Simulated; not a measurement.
## Geometry relaxation of Hf$_{3}$N$_{2}$ (part 1 of 2)

Hf$_{3}$N$_{2}$ (R3m, 5 atoms in the cell), computed with DFT PBEsol, scalar-relativistic, plane waves, PAW, PAW set soft_1, no spin polarisation.

The structure derives from a Materials Project entry. Figures and captions count atoms from 1; the log counts them from 0 in places.

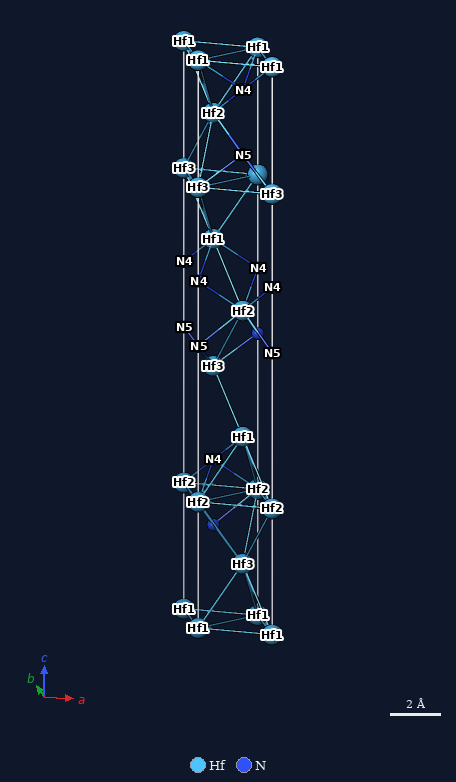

The input geometry (ball-and-stick view of the cell 3 times as large as that of the calculation, set on its symmetry axes, seen slightly off an axis; atoms are numbered from 1 in the order of the input). Near neighbours in the crystal (not all of them lie inside the picture): Hf has 12 Hf at 3.19 to 3.26 Å and 3 N at 2.24 to 2.26 Å; Hf has 12 Hf at 3.19 to 3.26 Å and 6 N at 2.28 to 2.32 Å; N has 6 Hf at 2.24 to 2.32 Å.

### Key numbers

```csv
quantity,value
outcome,converged
space group (tolerance 0.01 Å),R3m (160)
electrons treated,88
free energy,−47560.7716 eV
Fermi energy,20.245 eV
gap on the k-point mesh,none (metallic)
pressure,0.01 GPa
final volume,68.17 Å³
largest force (length of the vector) at the end,0.001 eV/Å
final cell,"a = 8.070 Å, b = 8.070 Å, c = 8.070 Å, α = 22.61°, β = 22.61°, γ = 22.61°"
hardware,"4 threads of AMD EPYC (Zen 5), 32 GiB of memory available, shared host"
wall time,1.8 min (CPU time 7.3 min)
peak memory,1.4 GiB
```

### Remarks

Warnings of the run: the PAW datasets were made with another functional. Spin–orbit coupling is left out, which matters for Hf.

### The input
```yaml
crystal:
  lattice:
    - [1.594030058, 0.9203136831, 7.9652816906]
    - [-1.594030058, 0.9203136831, 7.9652816906]
    - [0.0, -1.8406273662, 7.9652816906]
  atoms:
    - { symbol: Hf, position: [0.999074, 0.999074, 0.999074] }
    - { symbol: Hf, position: [0.776915, 0.776915, 0.776915] }
    - { symbol: Hf, position: [0.222894, 0.222894, 0.222894] }
    - { symbol: "N", position: [0.387516, 0.387516, 0.387516] }
    - { symbol: "N", position: [0.502501, 0.502501, 0.502501] }
basis:
  ecutwfc: 520.0
kpoints:
  mp_grid: { grid: [15, 15, 15] }
hamiltonian:
  xc: pbesol
  pseudopotentials: { kind: paw, paw: { folder: soft_1 } }
scf:
  occupations: { method: gaussian, width: 0.1 }
output:
  forces: true
  stress: true
  eigenvalues: true
relax:
  adjacent_minimum: "off"
  f_tol: 0.005
  max_steps: 80
  cell: { stress_tol: 0.05 }
```

Command:
```bash
dft run input.yaml --threads 4 --pin off --max-ram 8192MiB --backend cpu --events-out ev --progress --plain --runs-dir out
```

### Log
```
Warning: [file] the record states the generating functional pbe (its physics header spells it `PBE`), which answers neither for hamiltonian.xc's functional nor for the pbesol family's — results may be inconsistent (PPs are generated against a specific XC)
Warning: [file] the record states the generating functional pbe (its physics header spells it `PBE`), which answers neither for hamiltonian.xc's functional nor for the pbesol family's — results may be inconsistent (PPs are generated against a specific XC)
basis.fft_grid_basis auto: the FFT boxes are laid along the combinations [[1, 0, -1], [0, 1, -1], [0, 0, 1]] of the cell's own vectors, 3.188, 3.188 and 8.175 Å long. The dense box has 24×24×64 points. Along the cell's own vectors, as sized, it would have 64×64×64, 7.11 times as many. Of the 6 symmetry operations that the crystal satisfies within crystal.symmetry.tolerance (time reversal apart; of a slab, those that keep its plane) the dense box along the cell's own vectors carries 6, and the one as laid loses 4 of those. basis.fft_grid_basis: typed keeps the cell's own vectors: state it where this run's energies or levels are differenced outside the engine with another run's, or held beside a run that keeps those vectors.
Engine: dft, x86_64-unknown-linux-gnu
Pseudopotentials: kind: paw
Pseudopotential: Hf, paw, valence charge 26, recommended cutoff 420 eV (normal), [file]
Pseudopotential: N, paw, valence charge 5, recommended cutoff 420 eV (normal), [file]
Functional definition: PBEsol
  exchange = pbesol_x
  correlation = pbesol_c
Crystal: 5 atoms, lattice volume = 70.111 Å³
Basis set: ecut = 520 eV, 1865 PW (Γ), FFT grids on a1−a3, a2−a3, a3, exchange–correlation on 48×48×128 points (8 copies of the dense FFT grid, shifted against one another)
Bands: 53, of which v1, the nominal top of the filled ones, is band 44 counted from 1 (43 counted from 0)
Symmetry: 6 space group operations
Space group: R3m (ITA 160), of the structure as read, at distance tolerance 4.1e-5 Å
k-points: 344 of 3375 (time reversal used)
Non-local potential: Hf, projectors of the file, l = 0: 3, l = 1: 2, l = 2: 2, l = 3: 3
Non-local potential: N, projectors of the file, l = 0: 2, l = 1: 2, l = 2: 1
PAW form: soft (Blöchl's): semilocal exchange-correlation on the pseudo side does not see the compensation charge
PAW frozen core: Hf, regenerated for the run's functional, and the local potential with it (the file was generated under x = pbe(κ = 0.804, μ = 0.2195149727645171), c = pbe(β = 0.06672455060314922))
PAW frozen core: N, regenerated for the run's functional, and the local potential with it (the file was generated under x = pbe(κ = 0.804, μ = 0.2195149727645171), c = pbe(β = 0.06672455060314922))
PAW one-centre angular grid: Hf, 590 points (default); XC on 64 Gauss nodes
PAW one-centre angular grid: N, 110 points (default); XC on 64 Gauss nodes
Initial density: superposition of atomic densities (chi_scale 0.1, normalization cell, long waves kept (reshape's long-wave potential 0.98 eV rms))
Initial wavefunctions: pseudopotential atomic-orbital guess
Functional: x = pbesol(κ = 0.804, μ = 0.12345679012345678), c = pbesol(β = 0.046)
SCF iter   1: F=—  HF=-47565.906213 eV  |F-HF|=—  |Δ(HF+E_count)|=         —  Δρ=8.79e-2  dr2=4.52e1  ethr=3.10e-3  ⟨swp⟩=5.5  Hψ=56134  notcnv=0  defer=121
preconditioner: auto → Kerker (q_TF=auto, 2.834 Å⁻¹)  [metal: Δε(μ)=0.002 eV  Ē_g=17.431 eV  σ=0.100 eV  W_gap=0.01  n_scr=30 (ndim 8)  ℏωp=40.2 eV  f_vac=0.000  D(μ)=1.38/eV (n_scr^D=4)]
SCF iter   2: F=—  HF=-47563.203022 eV  |F-HF|=—  |Δ(HF+E_count)|=    2.70e0  Δρ=5.17e-2  dr2=2.09e1  ethr=3.10e-3  ⟨swp⟩=2.8  Hψ=24952  notcnv=0  defer=1293
SCF iter   3: F=—  HF=-47561.392720 eV  |F-HF|=—  |Δ(HF+E_count)|=    1.81e0  Δρ=3.41e-2  dr2=2.19e0  ethr=3.10e-3  ⟨swp⟩=3.6  Hψ=39857  notcnv=0  defer=1142
SCF iter   4: F=—  HF=-47560.804129 eV  |F-HF|=—  |Δ(HF+E_count)|=   5.89e-1  Δρ=1.64e-2  dr2=3.42e-1  ethr=2.49e-3  ⟨swp⟩=3.1  Hψ=34627  notcnv=0  defer=1049
SCF iter   5: F=—  HF=-47560.768792 eV  |F-HF|=—  |Δ(HF+E_count)|=   3.53e-2  Δρ=7.32e-3  dr2=1.32e-1  ethr=3.89e-4  ⟨swp⟩=3.0  Hψ=31905  notcnv=0  defer=1035
SCF iter   6: F=—  HF=-47560.737408 eV  |F-HF|=—  |Δ(HF+E_count)|=   3.14e-2  Δρ=3.35e-3  dr2=5.43e-2  ethr=1.50e-4  ⟨swp⟩=2.0  Hψ=27032  notcnv=0  defer=1035
SCF iter   7: F=—  HF=-47560.730529 eV  |F-HF|=—  |Δ(HF+E_count)|=   6.88e-3  Δρ=1.18e-3  dr2=1.56e-3  ethr=6.17e-5  ⟨swp⟩=2.0  Hψ=20786  notcnv=0  defer=1028
SCF iter   8: F=—  HF=-47560.730429 eV  |F-HF|=—  |Δ(HF+E_count)|=   9.96e-5  Δρ=7.43e-4  dr2=6.88e-4  ethr=1.77e-6  ⟨swp⟩=2.1  Hψ=33587  notcnv=0  defer=989
SCF iter   9: F=—  HF=-47560.730095 eV  |F-HF|=—  |Δ(HF+E_count)|=   3.34e-4  Δρ=3.40e-4  dr2=2.47e-4  ethr=7.82e-7  ⟨swp⟩=2.0  Hψ=32365  notcnv=0  defer=989
SCF iter  10: F=—  HF=-47560.730071 eV  |F-HF|=—  |Δ(HF+E_count)|=   2.41e-5  Δρ=1.26e-4  dr2=5.00e-5  ethr=2.80e-7  ⟨swp⟩=2.0  Hψ=32358  notcnv=0  defer=989
SCF iter  11: F=—  HF=-47560.730074 eV  |F-HF|=—  |Δ(HF+E_count)|=   3.55e-6  Δρ=5.49e-5  dr2=7.99e-6  ethr=5.68e-8  ⟨swp⟩=1.7  Hψ=18857  notcnv=0  defer=993
SCF iter  12: F=—  HF=-47560.730074 eV  |F-HF|=—  |Δ(HF+E_count)|=   6.94e-7  Δρ=2.65e-5  dr2=8.01e-7  ethr=9.08e-9  ⟨swp⟩=2.0  Hψ=27241  notcnv=0  defer=993
SCF iter  13: F=—  HF=-47560.730073 eV  |F-HF|=—  |Δ(HF+E_count)|=   2.99e-7  Δρ=1.09e-5  dr2=9.21e-8  ethr=1.14e-10  ⟨swp⟩=11.3  Hψ=101736  notcnv=0
SCF iter  14: F=-47560.730073 eV  HF=-47560.730073 eV  |F-HF|=9.30e-9  |Δ(HF+E_count)|=   3.47e-8  Δρ=5.46e-6  dr2=1.83e-8  ethr=1.05e-10  ⟨swp⟩=5.2  Hψ=68398  notcnv=0
SCF 1 converged in 14 iterations: F = -47560.730073 eV  dr2 = 1.83e-8
  greatest PAW one-centre occupation: 0.998 electrons in one spin orbital (limit 2), on the Hf atom at site 2 (counted from 0), in its partial waves of l = 0
relax step   1: F+E_penalty+E_count = -47560.73007341 eV  Δ(F+E_penalty+E_count) = +0.000e0 eV  max|allowed force component| = 3.095e-1 eV/Å  Δτ_max = 0.0000 Å  P = -6.174 GPa  Ω = 70.111 Å³  (14 SCF iters, dr2 threshold 1.00e-7 eV, accepted)
Crystal: 5 atoms, lattice volume = 64.067 Å³
Basis set: ecut = 520 eV, 1727 PW (Γ), FFT grids on a1−a3, a2−a3, a3, exchange–correlation on 48×48×128 points (8 copies of the dense FFT grid, shifted against one another)
Initial density: handed on by an earlier stage of this run
Initial wavefunctions: those handed on with the density
iter 1 solved again at ethr=2.69e-3 eV; its pass at ethr=3.10e-3 eV (dr2=2.37e0 eV) is discarded
SCF iter   1: F=—  HF=-47560.575703 eV  |F-HF|=—  |Δ(HF+E_count)|=         —  Δρ=2.28e-2  dr2=2.39e0  ethr=2.69e-3  ⟨swp⟩=1.3  Hψ=90495  notcnv=0
preconditioner: auto → Kerker (q_TF=auto, 2.877 Å⁻¹)  [metal: Δε(μ)=0.002 eV  Ē_g=17.857 eV  σ=0.100 eV  W_gap=0.01  n_scr=30 (ndim 8)  ℏωp=42.0 eV  f_vac=0.000  D(μ)=2.16/eV (n_scr^D=16)]
SCF iter   2: F=—  HF=-47560.424291 eV  |F-HF|=—  |Δ(HF+E_count)|=   1.51e-1  Δρ=1.25e-2  dr2=8.17e-1  ethr=2.69e-3  ⟨swp⟩=2.1  Hψ=21721  notcnv=0  defer=6
SCF iter   3: F=—  HF=-47560.396429 eV  |F-HF|=—  |Δ(HF+E_count)|=   2.79e-2  Δρ=5.69e-3  dr2=4.04e-2  ethr=9.29e-4  ⟨swp⟩=3.2  Hψ=33555  notcnv=0  defer=536
SCF iter   4: F=—  HF=-47560.337745 eV  |F-HF|=—  |Δ(HF+E_count)|=   5.87e-2  Δρ=2.91e-3  dr2=8.15e-3  ethr=4.59e-5  ⟨swp⟩=3.0  Hψ=38543  notcnv=0  defer=829
SCF iter   5: F=—  HF=-47560.335783 eV  |F-HF|=—  |Δ(HF+E_count)|=   1.96e-3  Δρ=1.93e-3  dr2=3.87e-3  ethr=9.26e-6  ⟨swp⟩=2.0  Hψ=33923  notcnv=0  defer=829
SCF iter   6: F=—  HF=-47560.334542 eV  |F-HF|=—  |Δ(HF+E_count)|=   1.24e-3  Δρ=6.99e-4  dr2=3.78e-4  ethr=4.40e-6  ⟨swp⟩=2.0  Hψ=28180  notcnv=0  defer=829
SCF iter   7: F=—  HF=-47560.334158 eV  |F-HF|=—  |Δ(HF+E_count)|=   3.84e-4  Δρ=2.69e-4  dr2=1.08e-4  ethr=4.30e-7  ⟨swp⟩=2.3  Hψ=33370  notcnv=0  defer=829
SCF iter   8: F=—  HF=-47560.334140 eV  |F-HF|=—  |Δ(HF+E_count)|=   1.86e-5  Δρ=2.25e-4  dr2=2.78e-5  ethr=1.23e-7  ⟨swp⟩=2.0  Hψ=32361  notcnv=0  defer=829
SCF iter   9: F=—  HF=-47560.334130 eV  |F-HF|=—  |Δ(HF+E_count)|=   9.35e-6  Δρ=6.40e-5  dr2=3.93e-6  ethr=3.16e-8  ⟨swp⟩=2.0  Hψ=32367  notcnv=0  defer=831
SCF iter  10: F=-47560.334128 eV  HF=-47560.334128 eV  |F-HF|=1.52e-7  |Δ(HF+E_count)|=   1.92e-6  Δρ=1.72e-5  dr2=2.08e-7  ethr=5.68e-10  ⟨swp⟩=10.9  Hψ=104929  notcnv=0
SCF 2 converged in 10 iterations: F = -47560.334128 eV  dr2 = 2.08e-7
relax step   2: F+E_penalty+E_count = -47560.33412809 eV  Δ(F+E_penalty+E_count) = +3.959e-1 eV  max|allowed force component| = 2.327e0 eV/Å  Δτ_max = 0.1172 Å  P = +12.449 GPa  Ω = 64.067 Å³  energy of the carried Pulay correction = +6.019e-4 eV  (10 SCF iters, dr2 threshold 5.00e-7 eV, rejected (line search))
Crystal: 5 atoms, lattice volume = 68.406 Å³
Basis set: ecut = 520 eV, 1823 PW (Γ), FFT grids on a1−a3, a2−a3, a3, exchange–correlation on 48×48×128 points (8 copies of the dense FFT grid, shifted against one another)
iter 1 solved again at ethr=2.78e-3 eV; its pass at ethr=3.10e-3 eV (dr2=2.45e0 eV) is discarded
SCF iter   1: F=—  HF=-47561.010957 eV  |F-HF|=—  |Δ(HF+E_count)|=         —  Δρ=2.21e-2  dr2=2.46e0  ethr=2.78e-3  ⟨swp⟩=1.4  Hψ=85799  notcnv=0
preconditioner: auto → Kerker (q_TF=auto, 2.845 Å⁻¹)  [metal: Δε(μ)=0.002 eV  Ē_g=17.869 eV  σ=0.100 eV  W_gap=0.01  n_scr=30 (ndim 8)  ℏωp=40.7 eV  f_vac=0.000  D(μ)=2.81/eV (n_scr^D=30)]
SCF iter   2: F=—  HF=-47560.859820 eV  |F-HF|=—  |Δ(HF+E_count)|=   1.51e-1  Δρ=1.22e-2  dr2=8.53e-1  ethr=2.78e-3  ⟨swp⟩=2.0  Hψ=20911  notcnv=0
SCF iter   3: F=—  HF=-47560.800380 eV  |F-HF|=—  |Δ(HF+E_count)|=   5.94e-2  Δρ=4.17e-3  dr2=3.49e-2  ethr=9.69e-4  ⟨swp⟩=2.1  Hψ=33378  notcnv=0  defer=1031
SCF iter   4: F=—  HF=-47560.772133 eV  |F-HF|=—  |Δ(HF+E_count)|=   2.82e-2  Δρ=2.60e-3  dr2=8.27e-3  ethr=3.96e-5  ⟨swp⟩=2.0  Hψ=32752  notcnv=0  defer=1031
SCF iter   5: F=—  HF=-47560.770338 eV  |F-HF|=—  |Δ(HF+E_count)|=   1.79e-3  Δρ=1.30e-3  dr2=2.38e-3  ethr=9.40e-6  ⟨swp⟩=2.0  Hψ=34092  notcnv=0  defer=1031
SCF iter   6: F=—  HF=-47560.769854 eV  |F-HF|=—  |Δ(HF+E_count)|=   4.84e-4  Δρ=3.75e-4  dr2=2.70e-4  ethr=2.71e-6  ⟨swp⟩=2.0  Hψ=28164  notcnv=0  defer=1031
SCF iter   7: F=—  HF=-47560.769808 eV  |F-HF|=—  |Δ(HF+E_count)|=   4.61e-5  Δρ=2.69e-4  dr2=4.39e-5  ethr=3.07e-7  ⟨swp⟩=2.0  Hψ=32350  notcnv=0  defer=1031
SCF iter   8: F=—  HF=-47560.769782 eV  |F-HF|=—  |Δ(HF+E_count)|=   2.53e-5  Δρ=1.95e-4  dr2=2.37e-5  ethr=4.99e-8  ⟨swp⟩=2.0  Hψ=32328  notcnv=0  defer=1031
SCF iter   9: F=—  HF=-47560.769783 eV  |F-HF|=—  |Δ(HF+E_count)|=   4.08e-7  Δρ=4.14e-5  dr2=2.62e-6  ethr=2.70e-8  ⟨swp⟩=2.0  Hψ=32327  notcnv=0  defer=1031
SCF iter  10: F=—  HF=-47560.769782 eV  |F-HF|=—  |Δ(HF+E_count)|=   9.69e-7  Δρ=1.61e-5  dr2=2.10e-7  ethr=2.97e-9  ⟨swp⟩=2.0  Hψ=28734  notcnv=0  defer=1031
SCF iter  11: F=—  HF=-47560.769782 eV  |F-HF|=—  |Δ(HF+E_count)|=   5.00e-8  Δρ=9.53e-6  dr2=7.95e-8  ethr=2.38e-10  ⟨swp⟩=2.0  Hψ=32365  notcnv=0  defer=1031
SCF iter  12: F=—  HF=-47560.769782 eV  |F-HF|=—  |Δ(HF+E_count)|=   8.17e-8  Δρ=3.90e-6  dr2=9.88e-9  ethr=9.04e-11  ⟨swp⟩=2.0  Hψ=32333  notcnv=0  defer=1031
SCF iter  13: F=—  HF=-47560.769782 eV  |F-HF|=—  |Δ(HF+E_count)|=   2.32e-9  Δρ=1.68e-6  dr2=1.84e-9  ethr=1.12e-11  ⟨swp⟩=2.0  Hψ=32326  notcnv=0  defer=1031
SCF iter  14: F=—  HF=-47560.769782 eV  |F-HF|=—  |Δ(HF+E_count)|=  2.69e-10  Δρ=6.16e-7  dr2=2.98e-10  ethr=2.09e-12  ⟨swp⟩=2.0  Hψ=32320  notcnv=0  defer=1031
SCF iter  15: F=—  HF=-47560.769782 eV  |F-HF|=—  |Δ(HF+E_count)|=  8.00e-11  Δρ=2.63e-7  dr2=5.19e-11  ethr=1.00e-12  ⟨swp⟩=2.0  Hψ=19764  notcnv=0  defer=1031
SCF iter  16: F=-47560.769782 eV  HF=-47560.769782 eV  |F-HF|=4.37e-11  |Δ(HF+E_count)|=    0.00e0  Δρ=1.04e-7  dr2=7.03e-12  ethr=1.00e-12  ⟨swp⟩=10.8  Hψ=84389  notcnv=0
SCF 3 converged in 16 iterations: F = -47560.769782 eV  dr2 = 7.03e-12
relax step   3: F+E_penalty+E_count = -47560.76978164 eV  Δ(F+E_penalty+E_count) = -3.971e-2 eV  max|allowed force component| = 1.136e-1 eV/Å  Δτ_max = 0.0035 Å  P = -0.951 GPa  Ω = 68.406 Å³  energy of the carried Pulay correction = +1.644e-4 eV  (16 SCF iters, accepted)
Crystal: 5 atoms, lattice volume = 68.119 Å³
Basis set: ecut = 520 eV, 1811 PW (Γ), FFT grids on a1−a3, a2−a3, a3, exchange–correlation on 48×48×128 points (8 copies of the dense FFT grid, shifted against one another)
iter 1 solved again at ethr=1.11e-6 eV; its pass at ethr=3.10e-3 eV (dr2=9.80e-4 eV) is discarded
SCF iter   1: F=—  HF=-47560.771614 eV  |F-HF|=—  |Δ(HF+E_count)|=         —  Δρ=6.60e-4  dr2=9.90e-4  ethr=1.11e-6  ⟨swp⟩=2.0  Hψ=78324  notcnv=0
preconditioner: auto → Kerker (q_TF=auto, 2.847 Å⁻¹)  [metal: Δε(μ)=0.001 eV  Ē_g=17.844 eV  σ=0.100 eV  W_gap=0.01  n_scr=30 (ndim 8)  ℏωp=40.7 eV  f_vac=0.000  D(μ)=3.05/eV (n_scr^D=30)]
SCF iter   2: F=—  HF=-47560.771543 eV  |F-HF|=—  |Δ(HF+E_count)|=   7.11e-5  Δρ=3.24e-4  dr2=2.73e-4  ethr=1.11e-6  ⟨swp⟩=1.0  Hψ=18232  notcnv=0
SCF iter   3: F=—  HF=-47560.771524 eV  |F-HF|=—  |Δ(HF+E_count)|=   1.93e-5  Δρ=9.28e-5  dr2=2.19e-5  ethr=3.10e-7  ⟨swp⟩=2.8  Hψ=25685  notcnv=0
SCF iter   4: F=—  HF=-47560.771520 eV  |F-HF|=—  |Δ(HF+E_count)|=   4.14e-6  Δρ=6.41e-5  dr2=3.45e-6  ethr=2.49e-8  ⟨swp⟩=2.0  Hψ=32506  notcnv=0
SCF iter   5: F=—  HF=-47560.771518 eV  |F-HF|=—  |Δ(HF+E_count)|=   1.60e-6  Δρ=2.64e-5  dr2=6.84e-7  ethr=3.92e-9  ⟨swp⟩=2.0  Hψ=32755  notcnv=0
SCF iter   6: F=-47560.771518 eV  HF=-47560.771518 eV  |F-HF|=6.25e-8  |Δ(HF+E_count)|=   2.12e-7  Δρ=7.67e-6  dr2=6.64e-8  ethr=5.68e-10  ⟨swp⟩=6.7  Hψ=86930  notcnv=0
SCF 4 converged in 6 iterations: F = -47560.771518 eV  dr2 = 6.64e-8
relax step   4: F+E_penalty+E_count = -47560.77151781 eV  Δ(F+E_penalty+E_count) = -1.736e-3 eV  max|allowed force component| = 4.322e-2 eV/Å  Δτ_max = 0.0036 Å  P = +0.059 GPa  Ω = 68.119 Å³  energy of the carried Pulay correction = +1.925e-4 eV  (6 SCF iters, dr2 threshold 5.00e-7 eV, accepted)
Crystal: 5 atoms, lattice volume = 68.155 Å³
iter 1 solved again at ethr=4.50e-6 eV; its pass at ethr=3.10e-3 eV (dr2=3.96e-3 eV) is discarded
SCF iter   1: F=—  HF=-47560.772160 eV  |F-HF|=—  |Δ(HF+E_count)|=         —  Δρ=8.17e-4  dr2=3.95e-3  ethr=4.50e-6  ⟨swp⟩=1.5  Hψ=62128  notcnv=0
preconditioner: auto → Kerker (q_TF=auto, 2.847 Å⁻¹)  [metal: Δε(μ)=0.001 eV  Ē_g=17.846 eV  σ=0.100 eV  W_gap=0.01  n_scr=30 (ndim 8)  ℏωp=40.7 eV  f_vac=0.000  D(μ)=3.10/eV (n_scr^D=30)]
SCF iter   2: F=—  HF=-47560.771938 eV  |F-HF|=—  |Δ(HF+E_count)|=   2.22e-4  Δρ=4.50e-4  dr2=1.23e-3  ethr=4.49e-6  ⟨swp⟩=1.0  Hψ=18232  notcnv=0
SCF iter   3: F=—  HF=-47560.771867 eV  |F-HF|=—  |Δ(HF+E_count)|=   7.06e-5  Δρ=1.84e-4  dr2=7.28e-5  ethr=1.40e-6  ⟨swp⟩=2.0  Hψ=26212  notcnv=0
SCF iter   4: F=—  HF=-47560.771807 eV  |F-HF|=—  |Δ(HF+E_count)|=   6.09e-5  Δρ=9.95e-5  dr2=1.29e-5  ethr=8.28e-8  ⟨swp⟩=2.0  Hψ=31547  notcnv=0
SCF iter   5: F=—  HF=-47560.771812 eV  |F-HF|=—  |Δ(HF+E_count)|=   5.66e-6  Δρ=4.69e-5  dr2=1.39e-6  ethr=1.46e-8  ⟨swp⟩=2.0  Hψ=33389  notcnv=0
SCF iter   6: F=—  HF=-47560.771812 eV  |F-HF|=—  |Δ(HF+E_count)|=   5.53e-7  Δρ=1.54e-5  dr2=2.48e-7  ethr=1.58e-9  ⟨swp⟩=2.0  Hψ=33157  notcnv=0
SCF iter   7: F=-47560.771811 eV  HF=-47560.771812 eV  |F-HF|=9.66e-8  |Δ(HF+E_count)|=   1.15e-7  Δρ=1.00e-5  dr2=9.58e-8  ethr=1.33e-10  ⟨swp⟩=5.9  Hψ=84256  notcnv=0
SCF 5 converged in 7 iterations: F = -47560.771811 eV  dr2 = 9.58e-8
relax step   5: F+E_penalty+E_count = -47560.77181145 eV  Δ(F+E_penalty+E_count) = -2.936e-4 eV  max|allowed force component| = 1.948e-2 eV/Å  Δτ_max = 0.0039 Å  P = +0.030 GPa  Ω = 68.155 Å³  energy of the carried Pulay correction = +1.890e-4 eV  (7 SCF iters, dr2 threshold 1.17e-7 eV, accepted)
Crystal: 5 atoms, lattice volume = 68.171 Å³
Basis set: ecut = 520 eV, 1805 PW (Γ), FFT grids on a1−a3, a2−a3, a3, exchange–correlation on 48×48×128 points (8 copies of the dense FFT grid, shifted against one another)
iter 1 solved again at ethr=7.53e-8 eV; its pass at ethr=3.10e-3 eV (dr2=6.62e-5 eV) is discarded
```
